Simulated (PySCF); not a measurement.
# SiH3Cl (chlorosilane) at MN12-SX-D4/6-31+G(d) (sfX2C, spherical functions)

Aim: a structure relaxation of SiH3Cl (chlorosilane). Input form: a Python script.

The calculation is run with PySCF 2.14.0.

1 further run of the same task is left out (set aside as unsound or not needed).

**Experimental background.**

From NIST CCCBDB, for the gas: dipole moment 1.31 D.

The runs below are set against these values where they give the same quantity.

**1. The molecule**

The species is SiH3Cl (5 atoms), meant as a singlet with charge 0. SMILES: `[SiH3]Cl`. The shape is that of a PBE0-D4/def2-TZVP optimisation. The run starts from this shape.

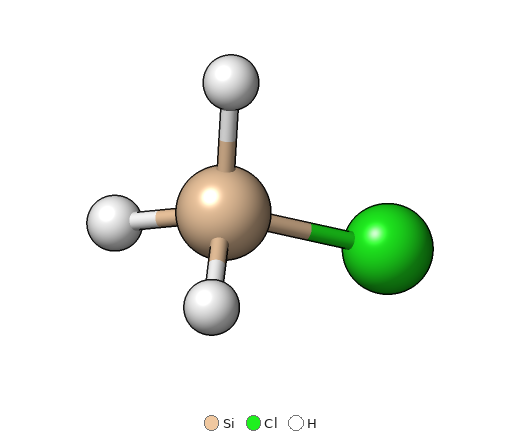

The structure, seen from a chosen angle (silicon light orange, chlorine green, hydrogen white).

**2. A structure relaxation at MN12-SX-D4/6-31+G(d) (sfX2C, spherical functions)**

run.py reads:

```python
# [SiH3]Cl
from pyscf import gto, dft
from pyscf.geomopt.geometric_solver import kernel as optimise

molecule = gto.Mole()
molecule.atom = '''
Si    -0.211649     0.035149    -0.058393
Cl     3.473884    -0.970374     0.623421
H     -1.796941    -0.922753     2.039203
H     -1.010437    -1.106813    -2.484801
H     -0.360560     2.825896    -0.197854
'''
molecule.verbose = 3
molecule.basis = '6-31+g*'
molecule.charge = 0
molecule.max_memory = 1860
molecule.unit = 'bohr'
molecule.spin = 0
molecule.build()

myscf = dft.RKS(molecule)
myscf.xc = 'mn12-sx'
myscf = myscf.x2c()
myscf.disp = 'd4'
converged, mol_eq = optimise(myscf, maxsteps=50, convergence_set='TURBOMOLE')
print('converged:', converged)
print(mol_eq.tostring())

myscf.reset(mol_eq)
molecule = mol_eq
myscf.kernel()
energy = myscf.e_tot
print('E(%s) = %.9f' % ('MN12-SX', energy))
```

Started as:

```bash
$ OMP_NUM_THREADS=1 python run.py
```

Output:

```text
convergence_set           TURBOMOLE
[... 26 lines left out ...]
> Convergence Criteria:
> Will converge when all 5 criteria are reached:
[... 15 lines left out ...]
converged SCF energy = -753.179101418753
[... 9 lines left out ...]
Step    0 : Gradient = 6.500e-03/7.773e-03 (rms/max) Energy = -753.1791014188
[... 10 lines left out ...]
converged SCF energy = -753.179475553812
[... 20 lines left out ...]
converged SCF energy = -753.179484736865
[... 20 lines left out ...]
converged SCF energy = -753.179485250147
[... 11 lines left out ...]
Converged! =D
[... 1 line left out ...]
converged: True
Si         -0.11474494        0.02124140       -0.03034572
Cl          1.83885036       -0.50946320        0.33376273
H          -0.94093878       -0.48058771        1.06680570
H          -0.52721848       -0.57818954       -1.29874574
H          -0.19012881        1.47968519       -0.10368231
converged SCF energy = -753.179485250176
E(MN12-SX) = -753.179485250
```

Run time: 39 s. Hardware: 1 thread of Arm Neoverse V2, shared host; peak memory 0.53 GiB.

Step by step:

| step | energy from the first frame kept (eV) | largest force (eV/Å) |
| --- | --- | --- |
| 0 | 0.0000 | 0.3997 |
| 1 | -0.0102 | 0.0532 |
| 2 | -0.0104 | 0.0239 |
| 3 | -0.0104 | 0.0080 |

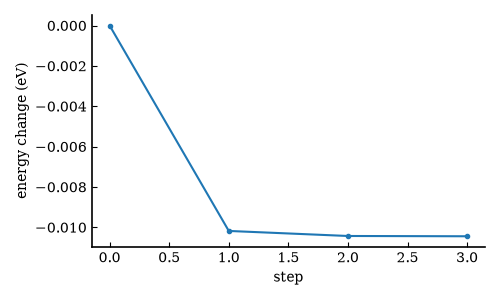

Energy along the run.

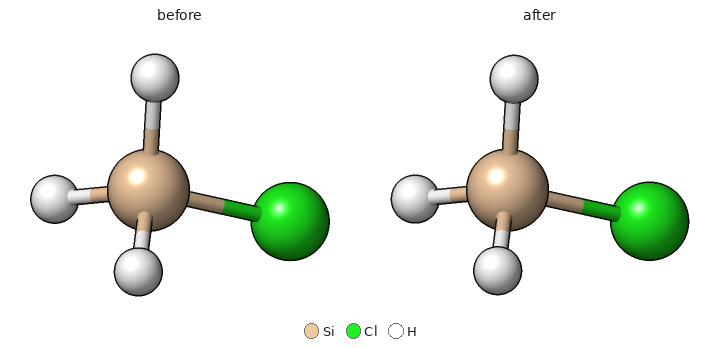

Before and after, at one scale.

After the run. Bond lengths: Si1–Cl2 2.057 Å, Si1–H3 1.462 Å, Si1–H4 1.462 Å, Si1–H5 1.462 Å. Angles: Cl2–Si1–H3 108.4°, Cl2–Si1–H4 108.4°, Cl2–Si1–H5 108.4°, H3–Si1–H4 110.5°, H3–Si1–H5 110.5°, H4–Si1–H5 110.5°.

**3. Results**

At MN12-SX-D4/6-31+G* (sfX2C, spherical functions):

| quantity | value |
| --- | --- |
| total energy at the end | -753.17949 Eh |
| dipole moment | 1.76 D |
| HOMO energy | -8.79 eV |
| LUMO energy | -2.12 eV |
| HOMO–LUMO gap | 6.67 eV |
| dispersion energy | -1.21 kJ/mol |

**Reading.** At the final geometry: Bond lengths: Si1–Cl2 2.057 Å, Si1–H3 1.462 Å, Si1–H4 1.462 Å, Si1–H5 1.462 Å. Angles: Cl2–Si1–H3 108.4°, Cl2–Si1–H4 108.4°, Cl2–Si1–H5 108.4°, H3–Si1–H4 110.5°, H3–Si1–H5 110.5°, H4–Si1–H5 110.5°. The optimisation took 3 steps and changed the energy by -0.010 eV. Experiment gives 1.31 D for the dipole moment (NIST CCCBDB), so the computed value is 0.45 D (35 %) too high.
